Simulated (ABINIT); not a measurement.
# GaN (P6_3mc): G0W0 in ABINIT against the screening cutoff in the self-energy, part 2 of 2

Aim: move the screening cutoff in the self-energy of a G0W0 run on GaN (P6_3mc) over a wide range.

ABINIT 10.8.3; PBE and many-body steps on it, plane waves. Known limits of the many-body steps: not at the basis limit; exchange with frozen shells missing; no spin-orbit coupling; coarse k mesh.

So far. Step 5 (2.8 Ha): The gap on the mesh goes from 2.01 eV to 2.03 eV, a correction of +0.02 eV. Step 6 (4 Ha): Against the run before, the gap moves by +0.136 eV.

The database entry behind the starting cell differs from later determinations by our own check (about 0.3 % short, ideal inner coordinate), so it need not match the best structure at ambient conditions.

## Step 7: 6 Ha

Level of this step: G0W0 on PBE, plane waves, norm-conserving pseudopotentials (ABINIT).

The input, run.abi:

```
acell 3*1.0 Angstrom
rprim 
  3.179999999980 0.000000000005 0.000000000000
  -1.589999999994 2.753960784015 0.000000000000
  0.000000000000 0.000000000000 5.166000000000
ntypat 2
znucl 31 7
natom 4
typat 1 1 2 2
xred 
  0.333333333333 0.666666666667 0.000000000000
  0.666666666667 0.333333333333 0.500000000000
  0.333333333333 0.666666666667 0.375000000000
  0.666666666667 0.333333333333 0.875000000000
pp_dirpath "pseudos"
pseudos "Ga.upf, N.upf"
ecut 36
ngkpt 3 3 2
nshiftk 1
shiftk 0 0 0
kptopt 1
chksymbreak 0
istwfk *1
occopt 1
irdwfk 1
optdriver 4
nband 153
gwcalctyp 0
ecutsigx 36
symsigma 1
nkptgw 1
kptgw 
  0.0000000000 0.0000000000 0.0000000000
bdgw 
  17 20
ecuteps 6
irdscr 1
ppmodel 1
indata_prefix "in"
outdata_prefix "out"
tmpdata_prefix "tmp"
```

Launch:

```
$ OMP_NUM_THREADS=1 mpirun -n 8 abinit run.abi > log
```

What it wrote:

```text
.Version 10.8.3 of ABINIT. v10.8.2 released Aug 2026.

 Symmetries : space group P6_3 m c (#186); Bravais hP (primitive hexag.)
[... echo of the input left out ...]
== DATASET  1 ==================================================================
-   mpi_nproc: 8, omp_nthreads: 1 (-1 if OMP is not activated)

--- !DatasetInfo
iteration_state: {dtset: 1, }
dimensions: {natom: 4, nkpt: 6, mband: 153, nsppol: 1, nspinor: 1, nspden: 1, mpw: 3162, }
cutoff_energies: {ecut:  36.0, pawecutdg:  -1.0, }
[...]
18   5.475 -18.443 -21.421   3.181   0.796  -0.256 -18.281   0.162   5.637
       19   7.481 -13.937  -9.460  -4.003   0.819  -0.221 -13.549   0.388   7.869
       20   9.813 -13.383  -8.295  -4.582   0.828  -0.207 -12.964   0.419  10.232

== END DATASET(S) ==============================================================
================================================================================

 -outvars: echo values of variables after computation  --------
           etotal      0.0000000000E+00
            nband         153
             nkpt           6
          spgroup         186
 [... the other variables as echoed above ...]

 Calculation completed.
```

Run time: 5.9 s. Hardware: 8 MPI ranks of Intel Xeon Platinum 8488C (Sapphire Rapids), shared host; peak memory 0.4 GiB; 43 s of CPU time.

Numbers from this step:

- G0W0 gap on the points computed: 2.232 eV
- starting gap on the mesh: 2.006 eV
- k of the valence top: 0, 0, 0
- k of the conduction bottom: 0, 0, 0
- least direct G0W0 gap on the computed points: 2.232 eV

Against the run before, the gap moves by +0.069 eV.

## Step 8: 8 Ha

Edit run.abi of step 7 so:

```diff
@@ -35,3 +35,3 @@
   17 20
-ecuteps 6
+ecuteps 8
 irdscr 1
```

What it wrote:

```text
.Version 10.8.3 of ABINIT. v10.8.2 released Aug 2026.

 Symmetries : space group P6_3 m c (#186); Bravais hP (primitive hexag.)
[... echo of the input left out ...]
== DATASET  1 ==================================================================
-   mpi_nproc: 8, omp_nthreads: 1 (-1 if OMP is not activated)

--- !DatasetInfo
iteration_state: {dtset: 1, }
dimensions: {natom: 4, nkpt: 6, mband: 153, nsppol: 1, nspinor: 1, nspden: 1, mpw: 3162, }
cutoff_energies: {ecut:  36.0, pawecutdg:  -1.0, }
[...]
18   5.475 -18.443 -21.421   3.162   0.795  -0.257 -18.297   0.146   5.622
       19   7.481 -13.937  -9.460  -4.017   0.818  -0.222 -13.561   0.376   7.857
       20   9.813 -13.383  -8.295  -4.583   0.828  -0.208 -12.965   0.418  10.231

== END DATASET(S) ==============================================================
================================================================================

 -outvars: echo values of variables after computation  --------
           etotal      0.0000000000E+00
            nband         153
             nkpt           6
          spgroup         186
 [... the other variables as echoed above ...]

 Calculation completed.
```

The job ended after 7.6 s (8 MPI ranks; peak memory 1.2 GiB).

This step gave:

```yaml
g0w0_gap_on_the_points_computed: 2.235 eV
starting_gap_on_the_mesh: 2.006 eV
k_of_the_valence_top: 0, 0, 0
k_of_the_conduction_bottom: 0, 0, 0
least_direct_g0w0_gap_on_the_computed_points: 2.235 eV
```

Against the run before, the gap moves by +0.003 eV.

## Step 9: Side by side

Times are wall times on 8 MPI ranks of Intel Xeon Platinum 8488C (Sapphire Rapids), shared host, good to a factor of about two. A run's time includes the screening step that it read.

| run | mesh | bands | screening cutoff (eV) | DFT gap (eV) | gap on the mesh (eV) | direct (eV) | ε∞ used | time |
| --- | --- | --- | --- | --- | --- | --- | --- | --- |
| 0.8 Ha | 3×3×2 | 153 | 21.8 | 2.006 | 2.580 | 2.580 | 9.26 | 28 s |
| 1.6 Ha | 3×3×2 | 153 | 43.5 | 2.006 | 1.935 | 1.935 | 9.26 | 27 s |
| 2.8 Ha | 3×3×2 | 153 | 76.2 | 2.006 | 2.027 | 2.027 | 9.26 | 27 s |
| 4 Ha | 3×3×2 | 153 | 108.8 | 2.006 | 2.163 | 2.163 | 9.26 | 28 s |
| 6 Ha | 3×3×2 | 153 | 163.3 | 2.006 | 2.232 | 2.232 | 9.26 | 30 s |
| 8 Ha | 3×3×2 | 153 | 217.7 | 2.006 | 2.235 | 2.235 | 9.26 | 32 s |

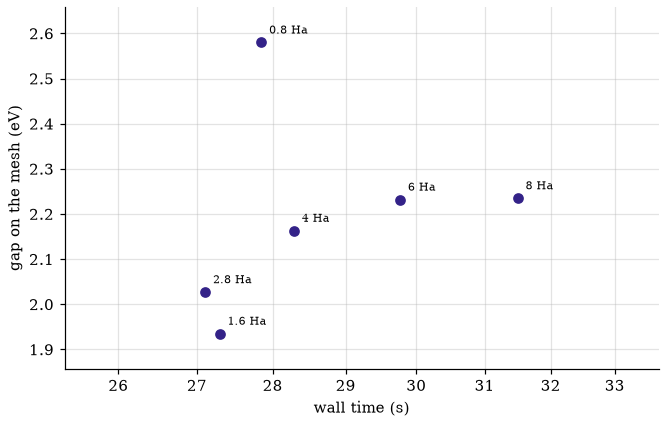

Result against wall time.

## Step 10: Results

```
0.8 Ha       : 2.580 eV
1.6 Ha       : 1.935 eV
2.8 Ha       : 2.027 eV
4 Ha         : 2.163 eV
6 Ha         : 2.232 eV
8 Ha         : 2.235 eV
known limits : not at the basis limit; exchange with frozen shells missing; no spin-orbit coupling; coarse k mesh
```

The setting moved: screening cutoff in the self-energy. From 0.8 Ha to 8 Ha the gap moves by −0.35 eV, not steadily: it passes through 1.94 eV. It holds to 0.03 eV from 6 Ha on. Bands and screening cutoff are coupled, so a series along one setting does not show full convergence. Bands and cutoff are finite, so the gap is not at the basis limit. The miss can reach some tenths of an eV and take either sign; the mesh is an error of its own. In the G0W0 runs levels were corrected at 1 k point alone, so a gap called «on the mesh» is the least over those, and an edge elsewhere would be missed. The 3×3×2 mesh is coarse for this cell, which bears on the long-range parts of exchange and screening. The norm-conserving file of at least one element keeps a d shell over frozen s and p shells of the same row. Exchange with those shells is missing from the self-energy, an error of 0.3 to 0.9 eV in cases checked, whose sign depends on which edge lies on those atoms. The many-body steps are scalar-relativistic: spin-orbit coupling is not in them.

[Paths, hosts, dates, memory and timing lines, banners, echoed tables and standing remarks are left out of the program output.]

[Logs are printed without paths, hosts, clocks, repeated set-up lines and the standing remarks that a program may print on its own settings, such as how far it seeks lower states.]

[Runs of the session that timed out or met a known fault of the program may be left out.]

[Hosts, paths, dates, database ids (printed as entryN), source tags and the programs' standing remarks are cut or masked in the printed files.]

[G0W0 gaps are taken among the corrected bands and points alone; a level outside them can change the order at an edge.]

[Where the unnamed code stands beside ABINIT at settings called matched, ABINIT's density can come from a denser mesh and the files from another edition; pairs whose starting gaps differed by over 0.03 eV were left out, so agreement reads better than it is.]
